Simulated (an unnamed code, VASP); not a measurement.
# KClO2: VASP beside the unnamed code

One calculation is typed for both programs; each brings its own data sets and cutoff. How far apart do they land?

Method: plane waves, with VASP 6.6.1 beside it; single point at r2SCAN, in the unnamed code.

### Step 1. Set-up

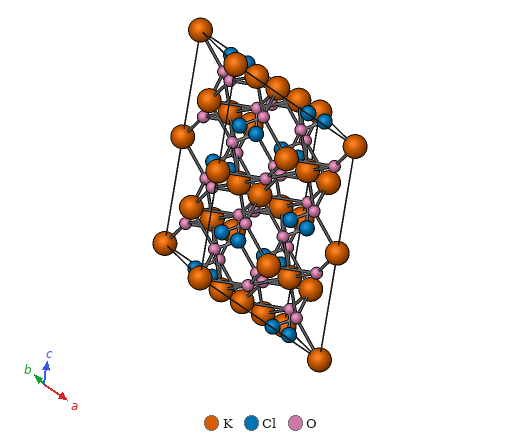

The starting structure, seen slightly off an axis (potassium orange, chlorine blue, oxygen pink). Bonds to atoms that aren't drawn are left out. Some periodic images of atoms are drawn too.

The cell holds 64 atoms: 16 K, 16 Cl and 32 O. Cell: a = 9.724 Å, b = 9.724 Å, c = 19.241 Å, α = 125.7°, β = 125.7°, γ = 81.1°. It derives from KClO2.

### Step 2. The unnamed code: single point, r2SCAN

The unnamed code runs on its default PAW (the set named soft_2) files.

A single point gives forces, pressure and levels at one fixed geometry, so differences don't come from the geometry; what else differs is listed under the comparison.

Input file input.yaml:

```yaml
crystal:
  lattice:
    - [0.0, 6.3221173408, 7.3886692084]
    - [0.0, -6.3221173408, 7.3886692084]
    - [12.3221077996, 0.0, -14.7773384168]
  atoms:
    - { symbol: K, position: [0.25, 0.25, 0.0] }
    - { symbol: K, position: [0.75, 0.75, 0.0] }
    - { symbol: K, position: [0.75, 0.25, 0.25] }
    - { symbol: K, position: [0.25, 0.75, 0.25] }
    - { symbol: K, position: [0.25, 0.25, 0.5] }
    - { symbol: K, position: [0.75, 0.75, 0.5] }
    - { symbol: K, position: [0.75, 0.25, 0.75] }
    - { symbol: K, position: [0.25, 0.75, 0.75] }
    - { symbol: K, position: [0.0, 0.0, 0.0] }
    - { symbol: K, position: [0.5, 0.5, 0.0] }
    - { symbol: K, position: [0.5, 0.0, 0.25] }
    - { symbol: K, position: [0.0, 0.5, 0.25] }
    - { symbol: K, position: [0.0, 0.0, 0.5] }
    - { symbol: K, position: [0.5, 0.5, 0.5] }
    - { symbol: K, position: [0.5, 0.0, 0.75] }
    - { symbol: K, position: [0.0, 0.5, 0.75] }
    - { symbol: Cl, position: [0.6401763359, 0.6098236641, 0.25] }
    - { symbol: Cl, position: [0.1401763359, 0.1098236641, 0.25] }
    - { symbol: Cl, position: [0.1401763359, 0.6098236641, 0.5] }
    - { symbol: Cl, position: [0.6401763359, 0.1098236641, 0.5] }
    - { symbol: Cl, position: [0.6401763359, 0.6098236641, 0.75] }
    - { symbol: Cl, position: [0.1401763359, 0.1098236641, 0.75] }
    - { symbol: Cl, position: [0.1401763359, 0.6098236641, 0.0] }
    - { symbol: Cl, position: [0.6401763359, 0.1098236641, 0.0] }
    - { symbol: Cl, position: [0.3598236641, 0.3901763359, 0.25] }
    - { symbol: Cl, position: [0.8598236641, 0.8901763359, 0.25] }
    - { symbol: Cl, position: [0.8598236641, 0.3901763359, 0.5] }
    - { symbol: Cl, position: [0.3598236641, 0.8901763359, 0.5] }
    - { symbol: Cl, position: [0.3598236641, 0.3901763359, 0.75] }
    - { symbol: Cl, position: [0.8598236641, 0.8901763359, 0.75] }
    - { symbol: Cl, position: [0.8598236641, 0.3901763359, 0.0] }
    - { symbol: Cl, position: [0.3598236641, 0.8901763359, 0.0] }
    - { symbol: O, position: [0.3898975767, 0.5667472913, 0.353322434] }
    - { symbol: O, position: [0.8898975767, 0.0667472913, 0.353322434] }
    - { symbol: O, position: [0.8898975766, 0.5667472913, 0.603322434] }
    - { symbol: O, position: [0.3898975766, 0.0667472913, 0.603322434] }
    - { symbol: O, position: [0.3898975766, 0.5667472913, 0.853322434] }
    - { symbol: O, position: [0.8898975766, 0.0667472913, 0.853322434] }
    - { symbol: O, position: [0.8898975767, 0.5667472913, 0.103322434] }
    - { symbol: O, position: [0.3898975767, 0.0667472913, 0.103322434] }
    - { symbol: O, position: [0.6101024234, 0.4332527087, 0.146677566] }
    - { symbol: O, position: [0.1101024234, 0.9332527087, 0.146677566] }
    - { symbol: O, position: [0.1101024233, 0.4332527087, 0.396677566] }
    - { symbol: O, position: [0.6101024233, 0.9332527088, 0.396677566] }
    - { symbol: O, position: [0.6101024234, 0.4332527087, 0.646677566] }
    - { symbol: O, position: [0.1101024234, 0.9332527087, 0.646677566] }
    - { symbol: O, position: [0.1101024234, 0.4332527088, 0.896677566] }
    - { symbol: O, position: [0.6101024234, 0.9332527088, 0.896677566] }
    - { symbol: O, position: [0.8167472913, 0.6398975766, 0.3533224339] }
    - { symbol: O, position: [0.3167472913, 0.1398975766, 0.3533224339] }
    - { symbol: O, position: [0.3167472913, 0.6398975766, 0.603322434] }
    - { symbol: O, position: [0.8167472913, 0.1398975767, 0.603322434] }
    - { symbol: O, position: [0.8167472912, 0.6398975767, 0.853322434] }
    - { symbol: O, position: [0.3167472912, 0.1398975767, 0.853322434] }
    - { symbol: O, position: [0.3167472913, 0.6398975767, 0.103322434] }
    - { symbol: O, position: [0.8167472913, 0.1398975767, 0.103322434] }
    - { symbol: O, position: [0.1832527087, 0.3601024234, 0.146677566] }
    - { symbol: O, position: [0.6832527088, 0.8601024234, 0.146677566] }
    - { symbol: O, position: [0.6832527087, 0.3601024234, 0.396677566] }
    - { symbol: O, position: [0.1832527087, 0.8601024234, 0.396677566] }
    - { symbol: O, position: [0.1832527088, 0.3601024233, 0.646677566] }
    - { symbol: O, position: [0.6832527087, 0.8601024234, 0.646677566] }
    - { symbol: O, position: [0.6832527087, 0.3601024234, 0.896677566] }
    - { symbol: O, position: [0.1832527087, 0.8601024234, 0.896677566] }
hamiltonian:
  xc: r2scan
  pseudopotentials: { kind: paw }
kpoints:
  mp_grid: { grid: [2, 2, 2] }
scf:
  occupations: { method: gaussian, width: 0.05 }
  n_extra_bands: 20
output:
  forces: true
  stress: true
  eigenvalues: true
```

On the command line:

```
$ dft run input.yaml --threads 16 --pin off --max-ram 36864MiB --backend cpu --events-out ev --progress --plain --runs-dir out
```

Numbers of over 12 decimals in the logs are rounded to 6 here.

The log of the run:

```text
scf.n_extra_bands = 20 over 224 filled bands (N_el = 448.0): the run solves 244 bands
Engine: dft, aarch64-unknown-linux-gnu
Pseudopotentials: kind: paw
Pseudopotential: K, paw, valence charge 9, recommended cutoff 500 eV (meta_gga), K.paw
Pseudopotential: Cl, paw, valence charge 7, recommended cutoff 500 eV (meta_gga), Cl.paw
Pseudopotential: O, paw, valence charge 6, recommended cutoff 500 eV (meta_gga), O.paw
Functional definition: r2SCAN
  parameter k0 = 0.174
  parameter k1 = 0.065
  parameter a1 = 4.9479
  exchange = r2scan_x(k0 = k0, k1 = k1, a1 = a1)
  correlation = r2scan_c
Crystal: 64 atoms, lattice volume = 1151.181 Å³
Basis set: ecut = 500 eV, 29253 PW (Γ), exchange–correlation on 288×288×576 points (64 copies of the dense FFT grid, shifted against one another)
Bands: 244, of which v1, the nominal top of the filled ones, is band 224 counted from 1 (223 counted from 0)
Symmetry: 64 space group operations
Space group: Cmcm (ITA 63), of the structure as read, at distance tolerance 1.0e-4 Å
k-points: 6 of 8
Non-local potential: K, projectors of the file, l = 0: 3, l = 1: 2, l = 2: 2
Non-local potential: Cl, projectors of the file, l = 0: 2, l = 1: 2, l = 2: 2
Non-local potential: O, projectors of the file, l = 0: 2, l = 1: 2, l = 2: 1
PAW form: soft (Blöchl's): semilocal exchange-correlation on the pseudo side does not see the compensation charge
PAW frozen core: K, regenerated for the run's functional (the file was generated under x = pbe(κ = 0.804, μ = 0.219515), c = pbe(β = 0.066725))
PAW frozen core: Cl, regenerated for the run's functional (the file was generated under x = pbe(κ = 0.804, μ = 0.219515), c = pbe(β = 0.066725))
PAW frozen core: O, regenerated for the run's functional (the file was generated under x = pbe(κ = 0.804, μ = 0.219515), c = pbe(β = 0.066725))
PAW one-centre angular grid: K, 302 points (default); XC on 160 Gauss nodes
PAW one-centre angular grid: Cl, 302 points (default); XC on 160 Gauss nodes
PAW one-centre angular grid: O, 302 points (default); XC on 160 Gauss nodes
Initial density: superposition of atomic densities (neutral atoms: chi_scale 0, normalization atom), corrected by the library's trained network
Initial wavefunctions: pseudopotential atomic-orbital guess
Functional: x = r2scan, c = r2scan; τ floored in thin density (d = 2e-4 eV/Å³)
SCF iter   1: F=—  HF=-60176.068122 eV  |F-HF|=—  |Δ(HF+E_count)|=         —  Δρ=6.85e-3  dr2=3.87e-1  dr2_τ=3.26e0  ethr=1.77e-3  ⟨swp⟩=5.8  Hψ=6374  notcnv=0
preconditioner: auto → Resta (q_TF=auto, 2.331 Å⁻¹)  ε∞=4.0  [insulator: Δε(μ)=2.648 eV  Ē_g=12.377 eV  σ=0.050 eV  W_gap=1.00  n_scr=252 (ndim 8)  ℏωp=21.4 eV  f_vac=0.078  D(μ)=0.00/eV (n_scr^D=0)  ε∞_Penn≈4.0]
SCF iter   2: F=—  HF=-60176.779425 eV  |F-HF|=—  |Δ(HF+E_count)|=   7.11e-1  Δρ=3.64e-3  dr2=5.73e-2  dr2_τ=1.00e-2  ethr=8.65e-5  ⟨swp⟩=2.0  Hψ=3104  notcnv=0  defer=58
SCF iter   3: F=—  HF=-60176.781275 eV  |F-HF|=—  |Δ(HF+E_count)|=   1.85e-3  Δρ=9.43e-4  dr2=6.10e-3  dr2_τ=1.01e-3  ethr=1.28e-5  ⟨swp⟩=3.0  Hψ=3190  notcnv=0  defer=58
SCF iter   4: F=—  HF=-60176.781102 eV  |F-HF|=—  |Δ(HF+E_count)|=   1.73e-4  Δρ=2.63e-4  dr2=6.54e-4  dr2_τ=7.12e-5  ethr=1.36e-6  ⟨swp⟩=2.0  Hψ=2538  notcnv=0  defer=58
SCF iter   5: F=—  HF=-60176.781112 eV  |F-HF|=—  |Δ(HF+E_count)|=   9.24e-6  Δρ=6.45e-5  dr2=6.56e-5  dr2_τ=7.36e-6  ethr=1.46e-7  ⟨swp⟩=2.0  Hψ=2654  notcnv=0  defer=58
SCF iter   6: F=—  HF=-60176.781878 eV  |F-HF|=—  |Δ(HF+E_count)|=   7.66e-4  Δρ=1.89e-5  dr2=4.19e-6  dr2_τ=3.66e-7  ethr=1.46e-8  ⟨swp⟩=2.8  Hψ=2640  notcnv=0  defer=58
SCF iter   7: F=—  HF=-60176.781880 eV  |F-HF|=—  |Δ(HF+E_count)|=   2.66e-6  Δρ=3.50e-6  dr2=1.64e-7  dr2_τ=1.01e-8  ethr=9.36e-10  ⟨swp⟩=2.0  Hψ=2706  notcnv=0  defer=58
SCF iter   8: F=-60176.781881 eV  HF=-60176.781881 eV  |F-HF|=2.95e-9  |Δ(HF+E_count)|=   1.18e-7  Δρ=5.74e-7  dr2=3.48e-9  dr2_τ=3.64e-10  ethr=2.23e-11  ⟨swp⟩=9.7  Hψ=6337  notcnv=0
SCF 1 converged in 8 iterations: F = -60176.781881 eV  dr2 = 3.48e-9
  greatest PAW one-centre occupation: 0.989 electrons in one spin orbital (limit 2), on the K atom at site 15 (counted from 0), in its partial waves of l = 0
SCF converged after 8 iterations
Free energy (F): -60176.781881 eV
Harris-Foulkes:  -60176.781881 eV  (|F-HF|=2.95e-9)
Internal energy: -60176.781881 eV  (E = F + TS)
E sigma→0 (E₀):  -60176.781881 eV
Fermi energy:    5.697560 eV
--- Per-component energies (eV) ---
  E_band       = -3193.736428
  E_kinetic    = 12289.311425
  E_local      = -26475.532599  (includes V_loc(G=0)·N_el)
  E_nonlocal   = 2183.796676
  E_hartree    = 9149.840141
  E_xc         = -6140.047732
  E_vxc        = -8520.277067  (∫ρ·V_xc dr)
  E_paw        = -28375.902283  (= ΣΔE_a)
  E_vpaw       = -1496.882441  (= ΣTr[D̂ρ^β])
  E_aug_tail   = 0.032571  (compensation charges beyond the density's cutoff)
  E_vtau       = 526.134168  (kinetic-family band-sum trace: ∫τ·v_τ [+ j·A + Jᵃ·Aᵃ] dr)
  E_ewald      = -22801.936499
  E_core_change = -6.343579  (= ΣΔE_core)
  E_smearing   = -0.000000  (= −TS)
  E_closure    = -0.000000  (closes the sum)
  Σ components = -60176.781881   (vs F -60176.781881, Δ=0.00e0)
--- Forces (eV/Å), atoms counted from 1 ---
  atom   1  K      0.00000000    -0.00000000     0.00000000
  atom   2  K     -0.00000000    -0.00000000     0.00000000
  atom   3  K      0.00000000    -0.00000000     0.00000000
  atom   4  K      0.00000000    -0.00000000     0.00000000
  atom   5  K     -0.00000000     0.00000000    -0.00000000
  atom   6  K     -0.00000000    -0.00000000     0.00000000
  atom   7  K     -0.00000000    -0.00000000    -0.00000000
  atom   8  K     -0.00000000     0.00000000    -0.00000000
  atom   9  K      0.00000000    -0.00000000    -0.00000000
  atom  10  K      0.00000000     0.00000000    -0.00000000
  atom  11  K      0.00000000    -0.00000000     0.00000000
  atom  12  K      0.00000000    -0.00000000     0.00000000
  atom  13  K     -0.00000000     0.00000000    -0.00000000
  atom  14  K      0.00000000    -0.00000000     0.00000000
  atom  15  K     -0.00000000    -0.00000000     0.00000000
  atom  16  K     -0.00000000     0.00000000    -0.00000000
  atom  17  Cl     0.00000000     0.02760539     0.00000000
  atom  18  Cl    -0.00000000     0.02760539    -0.00000000
  atom  19  Cl    -0.00000000     0.02760539    -0.00000000
  atom  20  Cl    -0.00000000     0.02760539     0.00000000
  atom  21  Cl    -0.00000000     0.02760539     0.00000000
  atom  22  Cl     0.00000000     0.02760539    -0.00000000
  atom  23  Cl     0.00000000     0.02760539    -0.00000000
  atom  24  Cl    -0.00000000     0.02760539     0.00000000
[...]
atom  57  O     -0.00660861     0.01673625    -0.00000000
  atom  58  O     -0.00660861     0.01673625     0.00000000
  atom  59  O     -0.00660861     0.01673625    -0.00000000
  atom  60  O     -0.00660861     0.01673625     0.00000000
  atom  61  O     -0.00660861     0.01673625     0.00000000
  atom  62  O     -0.00660861     0.01673625     0.00000000
  atom  63  O     -0.00660861     0.01673625    -0.00000000
  atom  64  O     -0.00660861     0.01673625     0.00000000
  max |Σ_I F_I| component: 3.47e-18 eV/Å
--- Stress (GPa, compression-positive) ---
       -0.192619      -0.000000       0.000000
        0.000000      -0.090990      -0.000000
       -0.000000      -0.000000      -0.318965
  P = ⅓ Tr σ = -0.2009 GPa (-2.009 kbar)
--- Band table (eV; the first three rows and the last of 6) ---
  k-point 0: bands = [... 220 lower, 3.8919, 3.9216, 3.9216, 4.3750, 7.0202, 7.1835, 7.2218, 7.2405, ... 16 higher]
  k-point 1: bands = [... 220 lower, 3.8601, 3.8601, 4.2328, 4.2328, 7.3541, 7.3541, 7.5842, 7.5842, ... 16 higher]
  k-point 2: bands = [... 220 lower, 4.0821, 4.0821, 4.0821, 4.0821, 7.2530, 7.2530, 7.2530, 7.2530, ... 16 higher]
  k-point 5: bands = [... 220 lower, 4.0209, 4.0209, 4.0209, 4.0209, 7.4798, 7.4798, 7.4798, 7.4798, ... 16 higher]
```

The job ended after 24 s (16 threads of Arm Neoverse V2, shared host; peak memory 12 GiB).

In the SCF lines HF is the Harris–Foulkes energy and dr2 the Hartree energy of the density residual, in eV; the loop may stop once dr2 is under the threshold and the program's other checks hold. Hψ counts applications of the Hamiltonian.

The run ends at a pressure of -0.20 GPa, with forces up to 0.028 eV/Å.

(Part 1 of 2 ends here.)

[Lines on the potential files, build, host, timing and source positions are cut from VASP's logs without a mark.]

[Logs are printed without paths, hosts, clocks, repeated set-up lines and the standing remarks that a program may print on its own settings, such as how far it seeks lower states.]

[Hosts, paths, dates, database ids (printed as entryN), source tags and the programs' standing remarks are cut or masked in the printed files.]
